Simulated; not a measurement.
# AlSiH+ (quartet): trial inputs and their diagnosis

2 inputs are run for AlSiH+ (quartet) as typed; the log has to tell whether the result can be used and what must change.

Method: the settings change from run to run; program: unnamed code, Gaussian basis.

21 further runs of the same task are left out: 7 that didn't finish, 14 set aside as unsound or not needed. Runs told in other sessions of the task aren't counted.

**1. What is computed**

The geometry is a PBE0/def2-TZVP stationary point (not a proven minimum) of the parent state, kept for this charge and spin.

3 atoms, charge 1, spin multiplicity 4.

Atoms are counted from 1 here; the program's logs count them from 0.

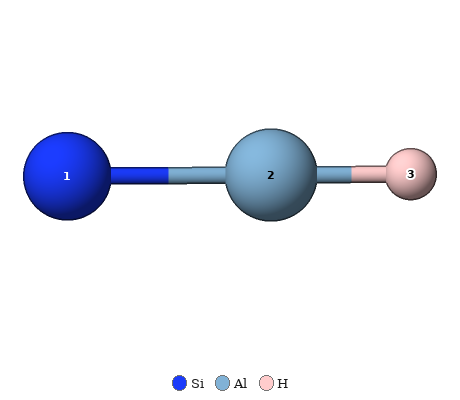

The geometry (silicon blue, aluminium light blue, hydrogen pink); atoms are numbered from 1 in the order of the file.

Geometry (Å):

```xyz
3
AlHSi
Si    0.0000    0.0000    2.0886
Al    0.0000    0.0000   -0.2449
H     0.0000    0.0000   -1.8437
```

**2. Attempt 1**

in.yaml reads:

```yaml
crystal:
  periodic: [false, false, false]
  atoms:
    - {symbol: Si, position_ang: [0.000000, 0.000000, 2.088600]}
    - {symbol: Al, position_ang: [0.000000, 0.000000, -0.244867]}
    - {symbol: H, position_ang: [0.000000, 0.000000, -1.843733]}
basis:
  gaussian: {orbitals: "6-31++G**", point_charges: [{charge: -1.00, position_ang: [3.935, -0.853, 0.958]}]}
total_charge: 1
magnetization: {spin_polarized: false, initial_magnetization: 3}
correlation: {active_space: {window: {electrons: 5, orbitals: 5}, states: [{multiplicity: 4, irrep: T2g, weights: [1]}]}}
```

Command:

```console
$ dft run in.yaml --threads 1 --pin off --events-out ev --progress --plain --max-ram 2393MiB
```

The program printed:

```text
Functional definition: HF
  name "HF"
  cite "Fock, Z. Phys. 61, 126 (1930) doi:10.1007/BF01340294"
  parent pbe
  exchange = exact_x
  correlation = 0
the irreps are read with x along [0.000, 0.000, 1.000], y along [0.977, -0.212, 0.000] and z along [0.212, 0.977, -0.000] of the geometry given
767 factors; integrals over basis functions are off by at most 1.9e-7 eV
mean field evaluation 1: about -14453.1547 eV, gradient 7.0e0 eV
mean field evaluation 2: about -14453.1864 eV, gradient 7.1e0 eV
mean field evaluation 4: about -14454.1365 eV, gradient 1.6e0 eV
mean field evaluation 8: about -14454.2243 eV, gradient 6.5e-1 eV
mean field evaluation 16: about -14454.2567 eV, gradient 1.9e-6 eV
mean field -14454.25674692 eV, -531.1841380022 hartree, gradient 1.9e-6 eV, S^2 3.750000; 0 other end points of the search recorded, 0 dependent functions left out
reference -14454.25674692 eV, -531.1841380022 hartree; 15, 12 occupied and 37, 40 virtual orbitals, 767 factors
Error: the irrep T2g is not accepted for these orbitals, which take A', A'', or 1 to 2
```

Wall time 0.54 s (1 thread of Arm Neoverse V1, shared host).

**Diagnosis.** The run stopped with an error. The symmetry label isn't among those of the (sub)group in which the program labels its orbitals. Fix: name an irrep that the log lists.

**3. Attempt 2**

in.yaml reads:

```yaml
crystal:
  periodic: [false, false, false]
  atoms:
    - {symbol: Si, position_ang: [0.000000, 0.000000, 2.088600]}
    - {symbol: Al, position_ang: [0.000000, 0.000000, -0.244867]}
    - {symbol: H, position_ang: [0.000000, 0.000000, -1.843733]}
basis:
  gaussian: {orbitals: 6-31G}
total_charge: 1
magnetization: {spin_polarized: false, initial_magnetization: 3}
hamiltonian: {xc: pbe0}
correlation: {active_space: {window: {electrons: 5, orbitals: 5}}}
accuracy: high
scf: {lower_state_search: off}
```

The command is unchanged.

The program printed:

```text
Error: invalid value for `correlation.active_space`: it starts from restricted Hartree–Fock orbitals; set hamiltonian.xc: hf without magnetization.spin_polarized
```

Wall time 0.03 s (1 thread of Arm Neoverse V1, shared host).

**Diagnosis.** The run was refused. An active space is asked on a functional's orbitals. Cure: start from Hartree-Fock.

**4. How the runs ended**

```csv
attempt,level,ended,cause,time
1,"CASSCF(5,5)/6-31++G**",stopped by an error,the symmetry label isn't among those of the (sub)group in which the program labels its orbitals,0.54 s
2,"CASSCF(5,5)/6-31G",refused,an active space is asked on a functional's orbitals,0.03 s
```

1 stopped by an error, 1 refused.
